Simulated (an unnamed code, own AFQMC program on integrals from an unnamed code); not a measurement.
# Ge2 (triplet): AFQMC on the coupled-cluster ladder at distance Ge1–Ge2 = 5.219 Å, cc-pVDZ

Aim: compute Ge2 (triplet) with auxiliary-field quantum Monte Carlo on the same integrals as coupled cluster, and set the energies side by side.

Computed with the unnamed code, Gaussian basis, and an in-house AFQMC program on its integrals; all values are calculated. Level: cc-pVDZ, frozen cores.

To be run: PBE (unrestricted); r2SCAN (unrestricted); PBE0 (unrestricted); B3LYP (unrestricted); wB97M-V (unrestricted); B2PLYP (unrestricted); CCSD(T) on UHF; Phaseless AFQMC, CISD trial on UHF; Phaseless AFQMC, single-determinant trial on UHF; Phaseless AFQMC, single-determinant trial on UHF; Phaseless AFQMC, single-determinant trial on UHF.

8 further runs of the same task are left out: 8 that didn't finish.

**1. The geometry**

The geometry derives from a PBE0/def2-TZVP stationary point (not a proven minimum). One bond is set to the value named and the two fragments are kept rigid. No spin-orbit coupling is included. The filled d shell of Ge may be among the frozen orbitals whatever the setting's name suggests; the logs give the count.

2 atoms, charge 0, spin multiplicity 3.

Atoms are counted from 1 here; the program's logs count them from 0.

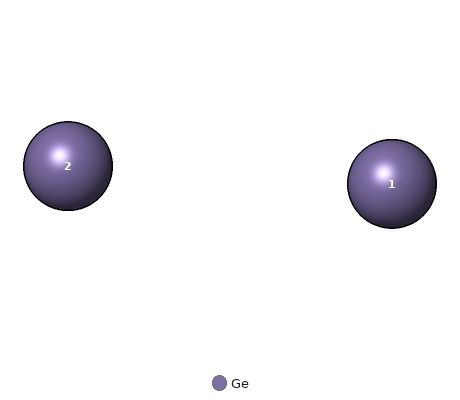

The structure; germanium purple; atoms are numbered from 1 in the order of the file.

As a file:

```xyz
2
charge 0, multiplicity 3
Ge    0.0000    0.0000    0.0000
Ge    0.0000    0.0000    5.2190
```

**2. PBE (unrestricted)**

in.yaml reads:

```yaml
crystal:
  periodic: [false, false, false]
  atoms:
    - {symbol: Ge, position_ang: [0.000000, 0.000000, 0.000000]}
    - {symbol: Ge, position_ang: [0.000000, 0.000000, 5.219000]}
basis:
  gaussian: {orbitals: cc-pVDZ}
magnetization: {spin_polarized: true, initial_magnetization: 2}
hamiltonian: {xc: {name: PBE}}
output: {orbitals: {seedname: orbitals}}
```

On the command line:

```console
$ dft run in.yaml --threads 1 --pin off --events-out ev --progress --plain --max-ram 1382MiB
```

What it wrote, cut to the lines that bear on the results:

```text
Functional definition: PBE
  name "PBE"
  cite "Perdew, Burke & Ernzerhof, Phys. Rev. Lett. 77, 3865 (1996) doi:10.1103/PhysRevLett.77.3865"
  parent pbe
[...]
658 factors; integrals over basis functions are off by at most 2.4e-4 eV
[...]
mean field -113012.71733461 eV, -4153.1407592757 hartree, gradient 1.4e-6 eV, S^2 3.002188; 30 other end points of the search recorded, 0 dependent functions left out
reference -113012.71737092 eV, -4153.1407606102 hartree; 33, 31 occupied and 21, 23 virtual orbitals, 658 factors
Total energy: -113012.71737092 eV, -4153.1407606102 hartree
```

Run time: 45 s. Hardware: 1 thread of Intel Xeon Platinum 8259CL at 2.50GHz (Skylake/Cascade Lake), shared host.

From the report: ⟨S²⟩ of the determinant 3.002 (pure triplet: 2.00). The determinant is far from a pure spin state, so its energy mixes those of several spin states (harmless only where they are near-degenerate, as at dissociation).

**3. r2SCAN (unrestricted)**

in.yaml, as its differences from that of step 2:

```diff
@@ -8,3 +8,2 @@
 magnetization: {spin_polarized: true, initial_magnetization: 2}
-hamiltonian: {xc: {name: PBE}}
-output: {orbitals: {seedname: orbitals}}
+hamiltonian: {xc: {name: r2SCAN}}
```

The command is unchanged.

What it wrote, cut to the lines that bear on the results:

```text
Functional definition: r2SCAN
  name "r2SCAN"
  cite "Furness, Kaplan, Ning, Perdew & Sun, J. Phys. Chem. Lett. 11, 8208 (2020) doi:10.1021/acs.jpclett.0c02405"
  cite "Furness, Kaplan, Ning, Perdew & Sun, J. Phys. Chem. Lett. 11, 9248 (2020) doi:10.1021/acs.jpclett.0c03077"
  parent r2scan
[...]
658 factors; integrals over basis functions are off by at most 2.4e-4 eV
[...]
mean field -113029.01238636 eV, -4153.7395913823 hartree, gradient 2.8e-6 eV, S^2 3.014529; 27 other end points of the search recorded, 0 dependent functions left out
reference -113029.01239873 eV, -4153.7395918370 hartree; 33, 31 occupied and 21, 23 virtual orbitals, 658 factors
Total energy: -113029.01239873 eV, -4153.7395918370 hartree
```

It took 4 min on 1 thread of Intel Xeon Platinum 8259CL at 2.50GHz (Skylake/Cascade Lake), shared host.

From the report: ⟨S²⟩ of the determinant 3.015 (pure triplet: 2.00). The determinant is far from a pure spin state, so its energy mixes those of several spin states (harmless only where they are near-degenerate, as at dissociation).

**4. PBE0 (unrestricted)**

in.yaml, as its differences from that of step 3:

```diff
@@ -8,2 +8,3 @@
 magnetization: {spin_polarized: true, initial_magnetization: 2}
-hamiltonian: {xc: {name: r2SCAN}}
+hamiltonian: {xc: {name: PBE0}}
+output: {orbitals: {seedname: orbitals}}
```

The command is unchanged.

What it wrote, cut to the lines that bear on the results:

```text
Functional definition: PBE0
  name "PBE0"
  cite "Adamo & Barone, J. Chem. Phys. 110, 6158 (1999) doi:10.1063/1.478522"
  cite "Perdew, Burke & Ernzerhof, Phys. Rev. Lett. 77, 3865 (1996) doi:10.1103/PhysRevLett.77.3865"
  parent pbe
[...]
658 factors; integrals over basis functions are off by at most 2.4e-4 eV
[...]
mean field -113015.55258574 eV, -4153.2449528330 hartree, gradient 4.1e-6 eV, S^2 3.009837; 26 other end points of the search recorded, 0 dependent functions left out
reference -113015.55261242 eV, -4153.2449538136 hartree; 33, 31 occupied and 21, 23 virtual orbitals, 658 factors
Total energy: -113015.55261242 eV, -4153.2449538136 hartree
```

Run time: 1.9 min. Hardware: 1 thread of Intel Xeon Platinum 8259CL at 2.50GHz (Skylake/Cascade Lake), shared host; peak memory 0.25 GiB.

From the report: ⟨S²⟩ of the determinant 3.010 (pure triplet: 2.00). The determinant is far from a pure spin state, so its energy mixes those of several spin states (harmless only where they are near-degenerate, as at dissociation).

**5. B3LYP (unrestricted)**

in.yaml, as its differences from that of step 4:

```diff
@@ -8,3 +8,2 @@
 magnetization: {spin_polarized: true, initial_magnetization: 2}
-hamiltonian: {xc: {name: PBE0}}
-output: {orbitals: {seedname: orbitals}}
+hamiltonian: {xc: {name: B3LYP}}
```

Same command.

What it wrote, cut to the lines that bear on the results:

```text
Functional definition: B3LYP
  name "B3LYP"
  cite "Stephens, Devlin, Chabalowski & Frisch, J. Phys. Chem. 98, 11623 (1994) doi:10.1021/j100096a001"
  cite "Becke, Phys. Rev. A 38, 3098 (1988) doi:10.1103/PhysRevA.38.3098"
  cite "Lee, Yang & Parr, Phys. Rev. B 37, 785 (1988) doi:10.1103/PhysRevB.37.785"
  cite "Vosko, Wilk & Nusair, Can. J. Phys. 58, 1200 (1980) doi:10.1139/p80-159"
[...]
658 factors; integrals over basis functions are off by at most 2.4e-4 eV
[...]
mean field -113032.47814185 eV, -4153.8669555476 hartree, gradient 4.2e-6 eV, S^2 2.985640; 29 other end points of the search recorded, 0 dependent functions left out
reference -113032.47836472 eV, -4153.8669637379 hartree; 33, 31 occupied and 21, 23 virtual orbitals, 658 factors
Total energy: -113032.47836472 eV, -4153.8669637379 hartree
```

Run time: 1.9 min. Hardware: 1 thread of Intel Xeon Platinum 8259CL at 2.50GHz (Skylake/Cascade Lake), shared host.

From the report: ⟨S²⟩ of the determinant 2.986 (pure triplet: 2.00). The determinant is far from a pure spin state, so its energy mixes those of several spin states (harmless only where they are near-degenerate, as at dissociation).

**6. wB97M-V (unrestricted)**

in.yaml, as its differences from that of step 5:

```diff
@@ -8,2 +8,3 @@
 magnetization: {spin_polarized: true, initial_magnetization: 2}
-hamiltonian: {xc: {name: B3LYP}}
+hamiltonian: {xc: {name: wB97M-V}}
+output: {orbitals: {seedname: orbitals}}
```

The command is unchanged.

What it wrote, cut to the lines that bear on the results:

```text
Functional definition: wB97M-V
  name "wB97M-V"
  cite "Mardirossian & Head-Gordon, J. Chem. Phys. 144, 214110 (2016) doi:10.1063/1.4952647"
  cite "Becke, J. Chem. Phys. 107, 8554 (1997) doi:10.1063/1.475007"
  cite "Vydrov & Van Voorhis, J. Chem. Phys. 133, 244103 (2010) doi:10.1063/1.3521275"
  # Of w^i u^j: cxij and so on, Table III.
[...]
  gx(w, u) = 1 - cx + cx01*u + cx10*w
  gss(w, u) = css00 + css04*u^4 + css10*w + css20*w^2 + css43*w^4*u^3
  gos(w, u) = cos00 + cos10*w + (cos20 + cos21*u)*w^2 + (cos60 + cos61*u)*w^6
[...]
      + integral(e_c_pw_mod_opposite_spin*gos(b97_w_opposite, b97_u_opposite)) + vv10(b, c)
658 factors; integrals over basis functions are off by at most 2.4e-4 eV
164 factors; integrals over basis functions are off by at most 3.9e-6 eV
[...]
mean field -113023.84355014 eV, -4153.5496401549 hartree, gradient 7.0e-6 eV, S^2 2.997122; 16 other end points of the search recorded, 0 dependent functions left out
reference -113023.84358447 eV, -4153.5496414163 hartree; 33, 31 occupied and 21, 23 virtual orbitals, 658 factors
Total energy: -113023.84358447 eV, -4153.5496414163 hartree
```

Run time: 3.3 min. Hardware: 1 thread of Intel Xeon Platinum 8259CL at 2.50GHz (Skylake/Cascade Lake), shared host; peak memory 0.31 GiB.

From the report: ⟨S²⟩ of the determinant 2.997 (pure triplet: 2.00). The determinant is far from a pure spin state, so its energy mixes those of several spin states (harmless only where they are near-degenerate, as at dissociation).

**7. B2PLYP (unrestricted)**

in.yaml, as its differences from that of step 6:

```diff
@@ -8,3 +8,3 @@
 magnetization: {spin_polarized: true, initial_magnetization: 2}
-hamiltonian: {xc: {name: wB97M-V}}
-output: {orbitals: {seedname: orbitals}}
+hamiltonian: {xc: {name: B2PLYP}}
+correlation: {electrons: outside_noble_gas}
```

Same command.

What it wrote, cut to the lines that bear on the results:

```text
Functional definition: B2PLYP
  name "B2PLYP"
  cite "Grimme, J. Chem. Phys. 124, 034108 (2006) doi:10.1063/1.2148954"
  cite "Becke, Phys. Rev. A 38, 3098 (1988) doi:10.1103/PhysRevA.38.3098"
  cite "Lee, Yang & Parr, Phys. Rev. B 37, 785 (1988) doi:10.1103/PhysRevB.37.785"
[...]
658 factors; integrals over basis functions are off by at most 2.4e-4 eV
[...]
mean field -113006.62169179 eV, -4152.9167485338 hartree, gradient 2.2e-10 eV, S^2 3.014071; 24 other end points of the search recorded, 0 dependent functions left out
28 core orbitals not correlated: weight in the atoms' cores, before any rotation towards them, 1.000 or more for the frozen orbitals, at most 0.000 for the correlated occupied ones
reference -113006.62183213 eV, -4152.9167536913 hartree; 5, 3 occupied and 21, 23 virtual orbitals, 658 factors
second order -2.70258585 eV of doubles, -0.00000000 eV of singles
Total energy: -113007.35153031 eV, -4152.9435696048 hartree
```

Wall time 2.9 min (1 thread of Intel Xeon Platinum 8259CL at 2.50GHz (Skylake/Cascade Lake), shared host); peak memory 0.26 GiB.

From the report: ⟨S²⟩ of the determinant 3.014 (pure triplet: 2.00). The determinant is far from a pure spin state, so its energy mixes those of several spin states (harmless only where they are near-degenerate, as at dissociation).

**8. CCSD(T) on UHF**

in.yaml, as its differences from that of step 7:

```diff
@@ -8,3 +8,2 @@
 magnetization: {spin_polarized: true, initial_magnetization: 2}
-hamiltonian: {xc: {name: B2PLYP}}
-correlation: {electrons: outside_noble_gas}
+correlation: {method: ccsd_t, electrons: outside_noble_gas, hamiltonian_folder: ham}
```

The command is unchanged.

What it wrote, cut to the lines that bear on the results:

```text
Functional definition: HF
  name "HF"
  cite "Fock, Z. Phys. 61, 126 (1930) doi:10.1007/BF01340294"
  parent pbe
[...]
658 factors; integrals over basis functions are off by at most 2.4e-4 eV
[...]
mean field -112942.76360210 eV, -4150.5700070226 hartree, gradient 1.5e-7 eV, S^2 3.032696; 55 other end points of the search recorded, 0 dependent functions left out
determinant -112942.76360210 eV, -4150.5700070226 hartree, with singles and doubles -112945.86417455 eV, -4150.6839509582 hartree
determinant -112942.75916307 eV, -4150.5698438910 hartree, with singles and doubles -112945.85993411 eV, -4150.6837951250 hartree
determinant -112942.75915182 eV, -4150.5698434778 hartree, with singles and doubles -112945.85844341 eV, -4150.6837403429 hartree
determinant -112942.75846999 eV, -4150.5698184207 hartree, with singles and doubles -112945.85910533 eV, -4150.6837646680 hartree
[...]
determinant -112942.71657228 eV, -4150.5682787084 hartree, with singles and doubles -112945.83372655 eV, -4150.6828320150 hartree
determinant -112940.19975047 eV, -4150.4757872129 hartree, with singles and doubles -112945.41246981 eV, -4150.6673511155 hartree
determinant -112940.19301961 eV, -4150.4755398582 hartree, with singles and doubles -112945.40641989 eV, -4150.6671287849 hartree
28 core orbitals not correlated: weight in the atoms' cores, before any rotation towards them, 1.000 or more for the frozen orbitals, at most 0.000 for the correlated occupied ones
reference -112942.76360210 eV, -4150.5700070226 hartree; 5, 3 occupied and 21, 23 virtual orbitals, 658 factors
second order -2.08120128 eV of doubles, -0.00000000 eV of singles
cycle   1  -3.11226265 eV  change    5.8e-9 eV  update   2.3e-6
perturbative correction -0.12830726 eV, -0.0047152048 hartree
WARN: the results are in doubt because among natural orbitals full CI differs from the method by -0.195 eV
Total energy: -112946.00417201 eV, -4150.6890957700 hartree
In doubt: among natural orbitals full CI differs from the method by -0.195 eV
```

Run time: 2.3 min. Hardware: 1 thread of Intel Xeon Platinum 8259CL at 2.50GHz (Skylake/Cascade Lake), shared host.

From the report: ⟨S²⟩ of the determinant 3.033 (pure triplet: 2.00); correlation -3.2406 eV; T1 0.010; largest double amplitude 0.29. The determinant is far from a pure spin state, so its energy mixes those of several spin states (harmless only where they are near-degenerate, as at dissociation). The program marks this result as in doubt; its last lines say why.

This run also writes the integrals to the folder ham.

**9. Phaseless AFQMC, CISD trial on UHF**

It reads the integrals that the CCSD(T) run on this determinant wrote.

On the command line:

```console
$ afqmc ham --method phaseless --trial cisd --walkers 70 --populations 1 --least-time 40 --time-step 0.005 --steps-per-block 50 --equilibration-blocks 40 --max-blocks 300 --target-error 0.00068 --factor-cut 1e-05 --start spin_pure --seed 6329 --release-times 0.24,0.51,0.99,1.62,2.4 --release-step 0.03 --release-every 4 --taylor-order 6
```

What it wrote:

```text
orbitals 26  electrons 5 3  factors 147 of 658
reference energy -4150.57000702 Eh
CCSD correlation -0.11437188 Eh in 18 cycles, weight of the determinant in the CISD state 0.8169
energy of the start -4150.683928 Eh
 block  time / (1/Eh)  mean weight  energy / Eh
     1     0.250  0.9993  -4150.682895
     2     0.500  0.9994  -4150.682765
     3     0.750  1.0001  -4150.683115
     4     1.000  0.9995  -4150.684493
     5     1.250  1.0004  -4150.685033
     6     1.500  1.0000  -4150.685680
     7     1.750  1.0004  -4150.686788
     8     2.000  0.9994  -4150.687217
     9     2.250  1.0011  -4150.687847
    10     2.500  1.0002  -4150.686819
    11     2.750  1.0006  -4150.687119
    16     4.000  1.0009  -4150.687114
    21     5.250  1.0011  -4150.686862
    26     6.500  0.9997  -4150.686820
    31     7.750  1.0008  -4150.689084
    36     9.000  1.0008  -4150.686024
    41    10.250  0.9998  -4150.687673
    46    11.500  0.9991  -4150.688865
    51    12.750  0.9999  -4150.689612
    56    14.000  1.0005  -4150.688173
    61    15.250  0.9997  -4150.689992
    66    16.500  1.0002  -4150.688980
    71    17.750  0.9994  -4150.688986
    76    19.000  1.0004  -4150.688661
    81    20.250  1.0004  -4150.691962
    86    21.500  0.9995  -4150.689329
    91    22.750  0.9987  -4150.688426
    96    24.000  0.9999  -4150.690132
   101    25.250  1.0005  -4150.686435
   106    26.500  1.0002  -4150.687964
   111    27.750  1.0006  -4150.687565
   116    29.000  0.9999  -4150.687319
   121    30.250  0.9995  -4150.687849
   126    31.500  1.0005  -4150.687604
   131    32.750  1.0015  -4150.684118
   136    34.000  0.9993  -4150.685613
   141    35.250  1.0020  -4150.689137
   146    36.500  0.9985  -4150.688983
   151    37.750  0.9998  -4150.688426
   156    39.000  0.9986  -4150.683983
   161    40.250  0.9998  -4150.693352
   166    41.500  0.9996  -4150.692810
   171    42.750  1.0004  -4150.685764
   176    44.000  1.0008  -4150.689338
   181    45.250  1.0012  -4150.686484
   186    46.500  0.9992  -4150.682677
   191    47.750  0.9991  -4150.682097
   196    49.000  1.0010  -4150.684002
blocks merged  error / Eh  count
     1  0.000208  160
     2  0.000272  80
     4  0.000353  40
     8  0.000434  20
    16  0.000596  10
released: time / (1/Eh)  energy / Eh  error  mean overlap
  0.24  -4150.687661  0.000492  0.9950
  0.51  -4150.688249  0.000321  0.9895
  0.99  -4150.688533  0.000457  0.9794
  1.62  -4150.688251  0.000528  0.9839
  2.40  -4150.689182  0.000589  0.9362
energy -4150.687831 +/- 0.000434 Eh
```

Energy -112945.9698 ± 0.0118 eV. Caveats: constraint bias not in the error; large difference. The error still grows with block length (0.0096 to 0.0162 eV), so the bar may be too small.

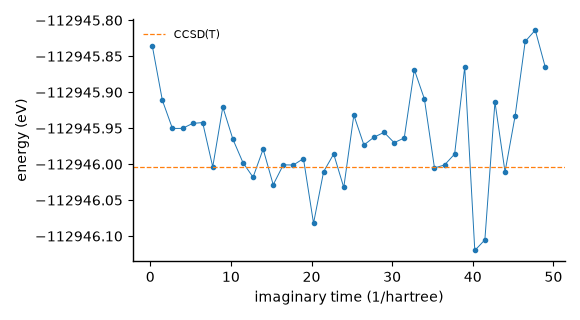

Block energies along the walk.

**10. Phaseless AFQMC, single-determinant trial on UHF**

It reads the integrals that the CCSD(T) run on this determinant wrote.

On the command line:

```console
$ afqmc ham --method phaseless --trial hf --walkers 140 --populations 1 --least-time 40 --time-step 0.005 --steps-per-block 20 --equilibration-blocks 160 --max-blocks 600 --target-error 0.00204 --factor-cut 1e-05 --start spin_pure --seed 382 --taylor-order 6
```

What it wrote:

```text
orbitals 26  electrons 5 3  factors 147 of 658
reference energy -4150.57000702 Eh
CCSD correlation -0.11437188 Eh in 18 cycles, weight of the determinant in the CISD state 0.8169
energy of the start -4150.570375 Eh
 block  time / (1/Eh)  mean weight  energy / Eh
     1     0.100  1.0006  -4150.582260
     2     0.200  1.0003  -4150.591970
     3     0.300  0.9996  -4150.601052
     4     0.400  0.9996  -4150.610561
     5     0.500  1.0002  -4150.617221
     6     0.600  1.0005  -4150.624551
     7     0.700  1.0007  -4150.634333
     8     0.800  1.0010  -4150.636273
     9     0.900  1.0004  -4150.638217
    10     1.000  1.0001  -4150.642486
    15     1.500  0.9999  -4150.663307
    29     2.900  1.0002  -4150.665847
    43     4.300  0.9992  -4150.669564
    57     5.700  1.0007  -4150.691165
    71     7.100  0.9997  -4150.677564
    85     8.500  1.0001  -4150.682275
    99     9.900  0.9994  -4150.677713
   113    11.300  0.9998  -4150.686390
   127    12.700  0.9999  -4150.689056
   141    14.100  0.9995  -4150.684245
   155    15.500  0.9995  -4150.671540
   169    16.900  0.9990  -4150.678893
   183    18.300  1.0004  -4150.676905
   197    19.700  1.0001  -4150.671734
   211    21.100  1.0006  -4150.666867
   225    22.500  0.9995  -4150.685339
   239    23.900  0.9998  -4150.679854
   253    25.300  1.0006  -4150.694280
   267    26.700  1.0003  -4150.677018
   281    28.100  0.9994  -4150.674509
   295    29.500  0.9997  -4150.679733
   309    30.900  0.9998  -4150.677665
   323    32.300  0.9993  -4150.685339
   337    33.700  0.9990  -4150.667543
   351    35.100  1.0004  -4150.693879
   365    36.500  1.0004  -4150.664209
   379    37.900  1.0007  -4150.677161
   393    39.300  0.9983  -4150.685103
   407    40.700  1.0006  -4150.671220
   421    42.100  1.0006  -4150.664163
   435    43.500  1.0003  -4150.668399
   449    44.900  1.0004  -4150.670789
   463    46.300  1.0011  -4150.669411
   477    47.700  1.0008  -4150.679136
   491    49.100  1.0010  -4150.666286
   505    50.500  1.0007  -4150.658066
   519    51.900  0.9996  -4150.659222
   533    53.300  1.0008  -4150.668612
   547    54.700  1.0008  -4150.673094
blocks merged  error / Eh  count
     1  0.000459  400
     2  0.000627  200
     4  0.000844  100
     8  0.001102  50
    16  0.001460  25
    32  0.002067  12
energy -4150.673593 +/- 0.001460 Eh
```

Energy -112945.5823 ± 0.0397 eV. The run doesn't count as converged. Caveats: constraint bias not in the error; error not settled; halves of the run differ; large difference. The error still grows with block length (0.0300 to 0.0563 eV), so the bar may be too small.

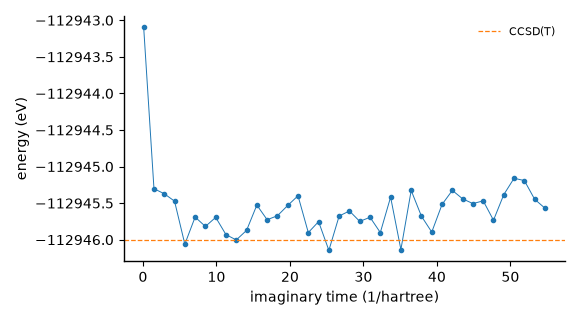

Block energies along the walk.

(Continued in part 2 of 2.)
